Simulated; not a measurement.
Single-point calculation of Al₃Cl₃

System: Al₃Cl₃.
Method: RKS RPBE/x2c-TZVPPall.

The geometry comes from this level: r2SCAN-D4/def2-SVP.

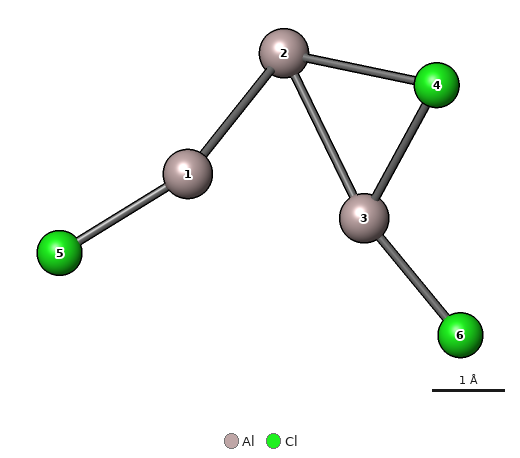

Fig. 1: The structure as given in the input (ball-and-stick view, seen on its broad side; atoms are numbered from 1 in the order of the input). Sticks mark near contacts. Bond lengths as drawn: Al–Al 2.57 to 2.58 Å and Al–Cl 2.11 to 2.52 Å.

**Input file**
```yaml
crystal:
  periodic: [false, false, false]
  atoms:
    - {symbol: Al, position_ang: [-0.845720, -1.470513, 0.089688]}
    - {symbol: Al, position_ang: [-1.610072, 0.764998, -0.915786]}
    - {symbol: Al, position_ang: [0.817981, 0.741246, -0.056678]}
    - {symbol: Cl, position_ang: [-0.735827, 2.092424, 1.037251]}
    - {symbol: Cl, position_ang: [-0.396200, -3.383746, -0.719259]}
    - {symbol: Cl, position_ang: [2.769838, 1.255581, 0.564774]}
basis:
  gaussian: {orbitals: x2c-TZVPPall, fitting: {mean_field: def2-universal-jkfit}}
hamiltonian: {xc: {name: RPBE}}
scf: {omitted_lower_state_checks: [starts]}
```

Launch command:
```bash
dft run in.yaml --threads 4 --pin off --events-out ev --progress --plain --max-ram 4787MiB
```

**What the program printed**
```
Functional definition: RPBE
  name "RPBE"
  cite "Hammer, Hansen & Nørskov, Phys. Rev. B 59, 7413 (1999) doi:10.1103/PhysRevB.59.7413"
  cite "Perdew, Burke & Ernzerhof, Phys. Rev. Lett. 77, 3865 (1996) doi:10.1103/PhysRevLett.77.3865"
  parameter kappa = 0.804
  parameter beta = 0.06672455060314922
  exchange = rpbe_x(kappa = kappa, mu = beta*pi^2/3)
  correlation = pbe_c(beta = beta)
these checks for a lower state are left out or cut short: starts
768 factors; integrals over basis functions are off by at most 1.4e0 eV
mean field evaluation 1: about -57510.2807 eV, gradient 2.8e1 eV
mean field evaluation 2: about -57507.6453 eV, gradient 4.1e1 eV
mean field evaluation 4: about -57512.4645 eV, gradient 4.4e0 eV
mean field evaluation 8: about -57512.5531 eV, gradient 2.0e-1 eV
mean field evaluation 16: about -57512.5532 eV, gradient 5.0e-5 eV
mean field -57512.55324278 eV, -2113.5473482634 hartree, gradient 5.0e-5 eV, S^2 0.000000; 0 other end points of the search recorded, 0 dependent functions left out
reference -57512.55328676 eV, -2113.5473498797 hartree; 45, 45 occupied and 207, 207 virtual orbitals, 768 factors
Total energy: -57512.55328676 eV, -2113.5473498797 hartree
Relativity: scalar
Checks for a lower state left out: starts
```

**Summary**

| quantity | value |
| --- | --- |
| outcome | converged |
| total energy | −57512.5533 eV |
| SCF solution under orbital rotations | stable |
| hardware | 4 threads of Arm Neoverse V1, 23 GiB of memory available, shared host |
| wall time | 3.1 s (CPU time 10 s) |
| peak memory | 0.35 GiB |
